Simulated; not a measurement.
# Where I_O puts its levels in the gap of Ga2O3 (R-3c)

Charge states of I_O in Ga2O3 (R-3c), set against the band edges. Model: a cell of 80 host atoms with 1 O taken out and 1 I put in.

Main program and level: unnamed code; place-levels on PBEsol runs: charge-transition levels and formation energies with image-charge correction and potential alignment at the atomic sites; PAW set soft_1.

## (1) Starting point

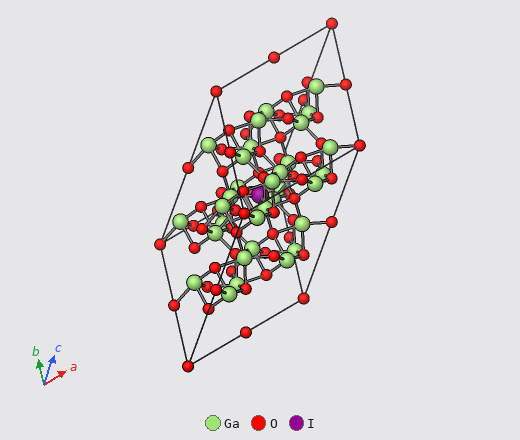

The cell as given, from a free direction (gallium green, oxygen red, iodine purple). Bonds to atoms that aren't drawn are left out. Some periodic images of atoms are drawn too.

The cell holds 80 atoms: 32 Ga, 47 O and 1 I. Its edges and angles: a = 10.665 Å, b = 10.665 Å, c = 10.665 Å, α = 55.9°, β = 55.9°, γ = 55.9°. It derives from Ga2O3 (space group R-3c). Nearest the centre at fractional (0.625, 0.276, 0.474): I48 at 0.00 Å, Ga1 at 1.93 Å, Ga42 at 1.93 Å, Ga53 at 2.08 Å, Ga54 at 2.08 Å, O80 at 2.62 Å, O19 at 2.62 Å, O15 at 2.72 Å.

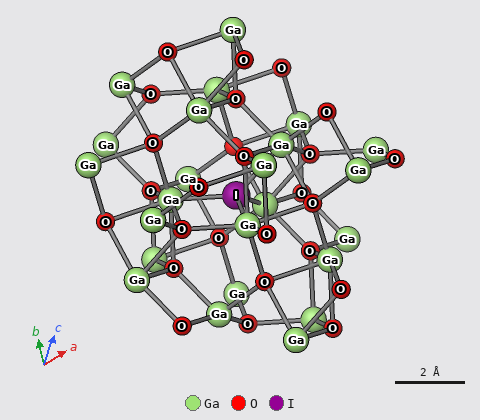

The atoms within 5 Å of the centre.

Coordinates:

```xyz
80
Lattice="5.0010 2.8873 8.9658 -5.0010 2.8873 8.9658 0.0000 -5.7747 8.9658" Properties=species:S:1:pos:R:3 pbc="T T T"
Ga    0.0000    0.0000   11.5084
Ga    0.0000    0.0000    8.6647
Ga    0.0000    0.0000    1.9403
Ga    0.0000    0.0000    4.7840
O     0.7571    1.5760    5.6036
O     0.9863   -1.4437    5.6036
O    -1.7434   -0.1323    5.6036
O    -0.7571   -1.5760    7.8451
O     1.7434    0.1323    7.8451
O    -0.9863    1.4437    7.8451
Ga    0.0000   -2.8873   15.9913
Ga    0.0000   -2.8873   13.1476
Ga    0.0000   -2.8873    6.4232
Ga    0.0000   -2.8873    9.2670
O     0.7571   -1.3114   10.0866
O     0.9863   -4.3310   10.0866
O    -1.7434   -3.0197   10.0866
O    -0.7571   -4.4633   12.3280
O     1.7434   -2.7550   12.3280
O    -0.9863   -1.4437   12.3280
Ga   -2.5005    1.4437   15.9913
Ga   -2.5005    1.4437   13.1476
Ga   -2.5005    1.4437    6.4232
Ga   -2.5005    1.4437    9.2670
O    -1.7434    3.0197   10.0866
O    -1.5142    0.0000   10.0866
O    -4.2439    1.3114   10.0866
O    -3.2576   -0.1323   12.3280
O    -0.7571    1.5760   12.3280
O    -3.4868    2.8873   12.3280
Ga   -2.5005   -1.4437   20.4742
Ga   -2.5005   -1.4437   17.6305
Ga   -2.5005   -1.4437   10.9061
Ga   -2.5005   -1.4437   13.7499
O    -1.7434    0.1323   14.5695
O    -1.5142   -2.8873   14.5695
O    -4.2439   -1.5760   14.5695
O    -3.2576   -3.0197   16.8109
O    -0.7571   -1.3114   16.8109
O    -3.4868    0.0000   16.8109
Ga    2.5005    1.4437   15.9913
Ga    2.5005    1.4437   13.1476
Ga    2.5005    1.4437    6.4232
Ga    2.5005    1.4437    9.2670
O     3.2576    3.0197   10.0866
O     3.4868    0.0000   10.0866
O     0.7571    1.3114   10.0866
I     1.7434   -0.1323   12.3280
O     4.2439    1.5760   12.3280
O     1.5142    2.8873   12.3280
Ga    2.5005   -1.4437   20.4742
Ga    2.5005   -1.4437   17.6305
Ga    2.5005   -1.4437   10.9061
Ga    2.5005   -1.4437   13.7499
O     3.2576    0.1323   14.5695
O     3.4868   -2.8873   14.5695
O     0.7571   -1.5760   14.5695
O     1.7434   -3.0197   16.8109
O     4.2439   -1.3114   16.8109
O     1.5142    0.0000   16.8109
Ga    0.0000    2.8873   20.4742
Ga    0.0000    2.8873   17.6305
Ga    0.0000    2.8873   10.9061
Ga    0.0000    2.8873   13.7499
O     0.7571    4.4633   14.5695
O     0.9863    1.4437   14.5695
O    -1.7434    2.7550   14.5695
O    -0.7571    1.3114   16.8109
O     1.7434    3.0197   16.8109
O    -0.9863    4.3310   16.8109
Ga    0.0000    0.0000   24.9572
Ga    0.0000    0.0000   22.1134
Ga    0.0000    0.0000   15.3891
Ga    0.0000    0.0000   18.2328
O     0.7571    1.5760   19.0524
O     0.9863   -1.4437   19.0524
O    -1.7434   -0.1323   19.0524
O    -0.7571   -1.5760   21.2938
O     1.7434    0.1323   21.2938
O    -0.9863    1.4437   21.2938
```

Screening for the image-charge correction: ε∞ = (4.48, 4.48, 4.34), ε0 = (13.08, 13.08, 18.82), from a response run on this crystal (DFPT, PBEsol) at that run's own cell.

The cell's shortest repeat is 10.0 Å.

## (2) Charge states

A transition level is the Fermi level at which two charge states cost the same, so each charge needs its own total energy, at its own relaxed structure.

Random displacements of about 0.05 Å break the site symmetry at the start, so that the relaxation can reach a distorted minimum if there is one. Forces are taken at one point at (¼, ¼, ¼). The cell holds 1 electron fewer than the neutral one, with a uniform background that keeps it neutral on the whole.

The sampling was tested on the host first: at the k-points planned (1x1x1 shifted 0.25 0.25 0.25) its energy lies 0.008 eV an atom from the dense-mesh value, under the bound of 0.02 eV set for this test; that bounds the host's error, not the defect's.

One of the inputs; charge, spin and start change from state to state.

The input, qp1.relax/input.yaml:

```yaml
crystal:
  lattice:
    - [2.50051634, 1.4436738, 4.48291352]
    - [-2.50051634, 1.4436738, 4.48291352]
    - [0.0, -2.88734754, 4.48291354]
  atoms:
    - { symbol: Ga, position: [0.85572467, 0.85572467, 0.85572467] }
    - { symbol: Ga, position: [0.64427533, 0.64427533, 0.64427533] }
    - { symbol: Ga, position: [0.14427533, 0.14427533, 0.14427533] }
    - { symbol: Ga, position: [0.35572467, 0.35572467, 0.35572467] }
    - { symbol: O, position: [0.75, 0.4472156, 0.0527844] }
    - { symbol: O, position: [0.4472156, 0.0527844, 0.75] }
    - { symbol: O, position: [0.0527844, 0.75, 0.4472156] }
    - { symbol: O, position: [0.25, 0.5527844, 0.9472156] }
    - { symbol: O, position: [0.9472156, 0.25, 0.5527844] }
    - { symbol: O, position: [0.5527844, 0.9472156, 0.25] }
  supercell: [2, 2, 2]
  defects: [{ substitution: { at: 47, symbol: I } }]
total_charge: 1
basis:
  ecutwfc: 420
  xc_grid: 2
hamiltonian:
  xc: pbesol
  pseudopotentials: { kind: paw, paw: { folder: soft_1 }, xc_functional: pbe }
kpoints:
  mp_grid: { grid: [1, 1, 1], shift: [0.25, 0.25, 0.25] }
scf:
  occupations: { method: fixed }
  max_iter: 100
output:
  forces: true
  charged_corrections:
    epsilon: [4.48, 4.48, 4.34]
    static_epsilon: [13.08, 13.08, 18.82]
relax:
  f_tol: 0.02
  max_steps: 80
  random_displacement: { amplitude: 0.05, seed: 9713 }
checkpoint:
  write: "../qp1.relax.run"
  compress: false
  write_wavefunctions: true
  write_every: 100000
```

Command:

```console
dft run input.yaml --threads 4 --pin off --max-ram 7536MiB --backend cpu --events-out ev --progress --plain --runs-dir out
```

The relaxed structure is kept and the sampling changed to a 2×2×2 shifted mesh.

The run of this state that the levels use, under PBEsol:

The input, qp1.point/input.yaml:

```yaml
crystal:
  checkpoint: "../qp1.relax.run"
  host: checkpoint
total_charge: 1
basis:
  ecutwfc: 420
  xc_grid: 2
hamiltonian:
  xc: pbesol
  pseudopotentials: { kind: paw, paw: { folder: soft_1 }, xc_functional: pbe }
kpoints:
  mp_grid: { grid: [2, 2, 2], shift: [0.5, 0.5, 0.5] }
scf:
  occupations: { method: fermi_dirac, width: 0.01 }
  max_iter: 100
output:
  forces: true
  eigenvalues: true
  charged_corrections:
    epsilon: [4.48, 4.48, 4.34]
    static_epsilon: [13.08, 13.08, 18.82]
    defect_position: [0.625, 0.276392, 0.473608]
  eigenstates: { localisation: true }
  populations: true
  band_densities: [{ bands: [v1, v1] }, { bands: [c1, c1] }]
  write_density: true
  write_potential: true
  volumetric_format: npy
  elf: true
checkpoint:
  read: "../qp1.relax.run"
  write: "../qp1.point.run"
  compress: false
  write_wavefunctions: false
  write_every: 100000
```

Relaxations under PBEsol at one point at (¼, ¼, ¼); times on 4 threads of Intel Xeon Platinum 8259CL at 2.50GHz (Skylake/Cascade Lake), shared host:

| charge | moment (μB) | occupations | outcome | steps | largest displacement against the far atoms (Å) | time |
| --- | --- | --- | --- | --- | --- | --- |
| 0 | 1 | fixed | converged | 6 | 0.56 | 4 min |
| +1 | 0 | fixed | converged | 6 | 0.56 | 2.2 min |

Single points under PBEsol at a 2×2×2 shifted mesh; times on 4 threads of Intel Xeon Platinum 8259CL at 2.50GHz (Skylake/Cascade Lake), shared host:

| charge | moment (μB) | occupations | outcome | time |
| --- | --- | --- | --- | --- |
| 0 | 1 | fermi-dirac | converged | 4.4 min |
| +1 | 0 | fermi-dirac | converged | 1.7 min |

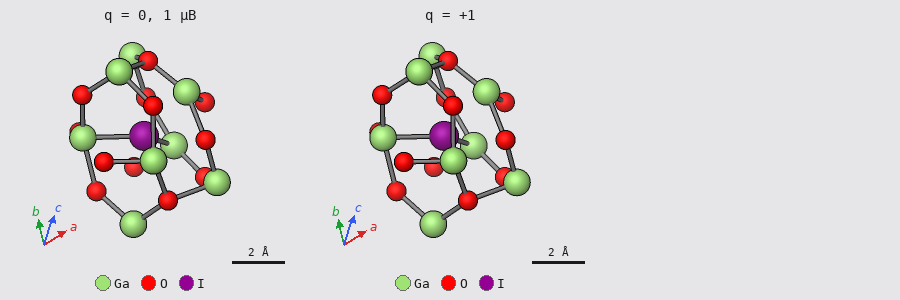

The structures near the centre after relaxation with PBEsol, by charge.

Distances (Å) from I48 to the nearest atoms after relaxation with PBEsol:

```csv
charge,moment (μB),1.,2.,3.,4.,5.,6.
0,1,Ga 2.38,Ga 2.38,Ga 2.49,Ga 2.49,O 2.84,O 2.84
+1,0,Ga 2.38,Ga 2.38,Ga 2.49,Ga 2.49,O 2.83,O 2.83
```

## (3) place-levels, PBEsol

A charged cell interacts with its images and the background, and its potential has another zero than the host's. place-levels removes the first by a point-charge model, screened by the static dielectric constant since the ions have relaxed around the charge, and the second by comparing potentials at atoms far from the defect.

The host is a run of the defect-free crystal in the same cutoffs, grids and k-points, so that basis and sampling errors cancel in part in the differences. The host is run in a cell of 10 atoms on a matching mesh. Its band edges are searched through the zone by a band path, so the gap is smaller than, or equal to, that on the mesh. Chemical potentials are energies per atom of O (O2 molecule) and I (solid I2 (Cmce)), run with the same functional and cutoff.

The input, levels.point.yaml:

```yaml
host:
  run: host.point.run
states: [q0_M1.point.run, qp1.point.run]
geometry_from:
  q0_M1.point.run: q0_M1.relax.run
  qp1.point.run: qp1.relax.run
  host.point.run: host.relax.run
chemical_potentials:
  O:
    energy: -558.291301
    dataset: <sha256 of the dataset>
  I:
    energy: -7432.38568
    dataset: "<sha256 of the dataset>"
epsilon: [4.48, 4.48, 4.34]
static_epsilon: [13.08, 13.08, 18.82]
vertical:
  - { from: qp1.point.run, to: qp1.point_neutral.run }
```

Command:

```console
dft place-levels levels.point.yaml -- --threads 4 --pin off --max-ram 7536MiB
```

Numbers of over 12 decimals in the logs are rounded to 6 here.

The log of the run:

```text
[... repeated set-up lines and file paths are left out, and long positions are rounded to six places ...]
(+1/0) 2.707 eV above the valence edge (+3.891 eV without the band-filling correction), in the conduction band
formation energy of charge +1: +6.655 eV with the Fermi level at the valence edge
formation energy of charge 0: +9.362 eV with the Fermi level at the valence edge
vertical +1 to 0: no energy, since no alignment is typed
  the change from vertical[0].from (qp1.point.run) to vertical[0].to (qp1.point_neutral.run): by its potential at epsilon [4.48, 4.48, 4.34] it is spread over the cell along a vector, with an rms radius of about 6.4 Å (4.0 3.5 3.5 Å across the planes of the [...]
  edges by pbesol, gap 2.698 eV; the host is sampled to repeats of 20.00 Å
  the defect's cells are sampled to repeats of 20.00 Å, like sampling
  charge +1: -153610.7283 eV with its correction of +0.606 eV, at epsilon [13.08, 13.08, 18.82], aligned at sites: +0.4528 eV, mean over 29 atomic sites at or beyond 5.00 Å from the host's site at [0.6250, 0.2765, 0.4735] by the defect at [0.6250, 0.2764, [...]
  charge 0: +0.000 eV for its dipole among its images, +0.000 omitted
  of states[1] (qp1.point.run): it parts from the run at its places by a charge that spreads by about 4 Å along one vector (1.4 Å or more is wide), by its potential at epsilon [4.48, 4.48, 4.34], taken for that of held ions (one typed too small widens it), [...]
  of states[0] (q0_M1.point.run): a band-filling correction moves a carrier to the host's band edge, which changes its energy by -1.184 eV; [...]
  of vertical[0].from (qp1.point.run): it parts from the run at its places by a charge that spreads by about 4 Å along one vector (1.4 Å or more is wide), by its potential at epsilon [4.48, 4.48, 4.34], taken for that of held ions (one typed too small widens [...]
  of vertical[0].to (qp1.point_neutral.run): its moments are held at its close (magnetization.spin_locking), by a field of 0.513 eV a Bohr magneton, and its energy and levels are of the state that this holds: a run that lets them go can end lower
```

Wall time 0.39 s (4 threads of Intel Xeon Platinum 8259CL at 2.50GHz (Skylake/Cascade Lake), shared host).

Levels between the charges placed, in eV above the valence top:

|  | gap (eV) | (+1/0) |
| --- | --- | --- |
| PBEsol | 2.70 | 2.71 |

Corrections by state:

```csv
charge,moment (μB),image terms and alignment (eV),band filling (eV),ε used,"over the lowest of its charge, as the program ranks them, band filling apart (eV)"
+1,0.0,0.606,-,"principal values (13.08, 13.08, 18.82)",0.000
0,1.0,0.000,-1.184,-,0.000
```

The charged structures listed were also run neutral, and place-levels reads from each pair, by the potential or the spins, how wide the charge is by which they differ; that can be the carrier of either run.

| charge | rms radius (Å) | spread where it is widest against the cell (Å) | wide from (Å) | reading |
| --- | --- | --- | --- | --- |
| +1 | 6.4 | 3.98 | 1.43 | wide |

The neutral runs of these pairs need not share the spin of the lowest neutral state, and very wide values only mean spread over the cell.

From the program's caveats on the states, each cut to its opening words:

- charge +1: it parts from the run at its places by a charge that spreads by about 4 Å along one vector (1.4 Å or more is wide), by its potential at epsilon [4.48, 4.48, [...]
- charge 0 (1 μB): a band-filling correction moves a carrier to the host's band edge, which changes its energy by -1.184 eV
- charge 0 (1 μB): its moments are held at its close (magnetization.spin_locking), by a field of 0.513 eV a Bohr magneton, and its energy and levels are of the state that this [...]

The host's formation energy from the elements is -1.922 eV per atom; it sets how far the chemical potentials can move.

Limit set by the element alone; other compounds of these elements are not counted. Chemical potentials from the elements' reference states: Ga 0.00 eV, O -3.20 eV, I 0.00 eV. Formation energy by charge state (Ga-rich; gap 2.70 eV):

```csv
charge,at valence top (eV),at conduction bottom (eV),correction included (eV)
+1,3.45,6.15,0.61
0,6.16,6.16,-1.18
```

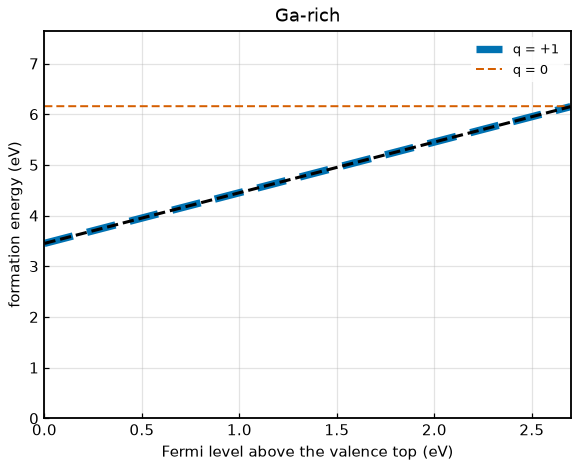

Formation energy against Fermi level; the thick line follows the lowest charge state.

Limit set by the element alone; other compounds of these elements are not counted. Chemical potentials from the elements' reference states: O 0.00 eV, Ga -4.81 eV, I 0.00 eV. Formation energy by charge state (O-rich; gap 2.70 eV):

```csv
charge,at valence top (eV),at conduction bottom (eV),correction included (eV)
+1,6.65,9.35,0.61
0,9.36,9.36,-1.18
```

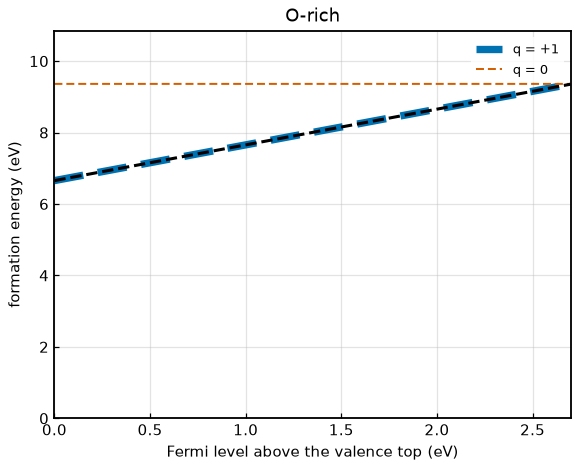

Formation energy against Fermi level; the thick line follows the lowest charge state.

## (4) Effect of the sampling

The relaxations' own energies give the levels at their sampling, for comparison.

The input, levels.relax_mesh.yaml:

```yaml
host:
  run: host.relax.run
states: [q0_M1.relax.run, qp1.relax.run]
chemical_potentials:
  O:
    energy: -558.291301
    dataset: <sha256 of the dataset>
  I:
    energy: -7432.38568
    dataset: "<sha256 of the dataset>"
```

Command:

```console
dft place-levels levels.relax_mesh.yaml -- --threads 4 --pin off --max-ram 7536MiB
```

The log of the run:

```text
[...]
formation energy of charge +1: +6.677 eV with the Fermi level at the valence edge
formation energy of charge 0: +9.382 eV with the Fermi level at the valence edge
  edges by pbesol, gap 2.692 eV; the host is sampled to repeats of 10.00 Å
[... the lines on each state left out ...]
```

It took 0.16 s on 4 threads.

Levels between neighbouring charges, in eV above the valence top:

```
                        gap (eV)  (+1/0)
one point at (¼, ¼, ¼)      2.69    2.70
  a 2×2×2 shifted mesh      2.70    2.71
```

Going from one point at (¼, ¼, ¼) to a 2×2×2 shifted mesh moves formation energies against the elements by up to 0.02 eV; band-filling terms, which differ between samplings, are in these energies.

## (5) Another choice

In this try the input is made faulty on purpose, to show what that does.

Another version of the file is tried.

levels.try0.yaml is levels.point.yaml with these lines changed:

```diff
-states: [q0_M1.point.run, qp1.point.run]
+states: [q0_M1.relax.run, qp1.point.run]
-  q0_M1.point.run: q0_M1.relax.run
```

Command:

```console
dft place-levels levels.try0.yaml -- --threads 4 --pin off --max-ram 7536MiB
```

The log of the run:

```text
Error: states: the states of charge +0 and +1 were not made alike: the mesh or its shifts (kpoints.further_shifts), scf.occupations
```

The job ended after 0.3 s (4 threads of Intel Xeon Platinum 8259CL at 2.50GHz (Skylake/Cascade Lake), shared host).

The change: a state from another k-mesh.

No levels were formed: the file was rejected.

## (6) Results

```json
{
  "gap of the host": "2.70 eV (PBEsol)",
  "level (plus 1/0)": "2.71 eV above the valence top, past the conduction bottom (3.89 eV above the valence top without the band-filling term)",
  "lowest of the charges placed, just above the valence top (0.02 eV)": "+1",
  "lowest of the charges placed, just below the conduction bottom (0.02 eV)": "+1",
  "lowest formation energy at mid-gap of the charges run, Ga-rich": "4.80 eV",
  "lowest formation energy at mid-gap of the charges run, O-rich": "8.00 eV"
}
```

**Reading.** Of the charges placed (0 and +1), +1 is the lowest from 0.02 eV above the valence top to 0.02 eV below the conduction bottom, a gap of 2.70 eV. Charges above +1 and below 0 were not placed, so these runs say nothing of levels that involve them. States placed: +1 at 0 μB; 0 at 1 μB. Other spin states or structures, where not listed, weren't placed. The program finds carriers beyond a band edge of the host and adds a band-filling term at charge 0 (-1.18 eV); steps to such a charge show no bound level, and a defect level inside a band would be read the same way. I is taken at its element; compounds, which aren't counted here, bound the chemical potentials and would shift these formation energies. Going from one point at (¼, ¼, ¼) to a 2×2×2 shifted mesh moves formation energies against the elements by up to 0.02 eV; band-filling terms, which differ between samplings, are in these energies. Keep in mind: PBEsol makes the gap too small and tends to spread out bound carriers; where a gas molecule sets a chemical potential or the host's formation energy, its binding is uncorrected; spin–orbit coupling, which can matter with heavy atoms, is left out.

[Logs are printed without paths, hosts, clocks, repeated set-up lines and the standing remarks that a program may print on its own settings, such as how far it seeks lower states.]

[Hosts, paths, dates, database ids (printed as entryN), source tags and the programs' standing remarks are cut or masked in the printed files.]

[Where a table of states has a column of steps, it counts the stored structures, which are thinned; the runs took as many ionic steps or more.]

[A defect's name tells the site on which it was built; relaxed atoms can leave that site.]

[For some hosts the program warned that the k-mesh of the response run may be too coarse for force constants and the static dielectric constant; such warnings are not shown here.]
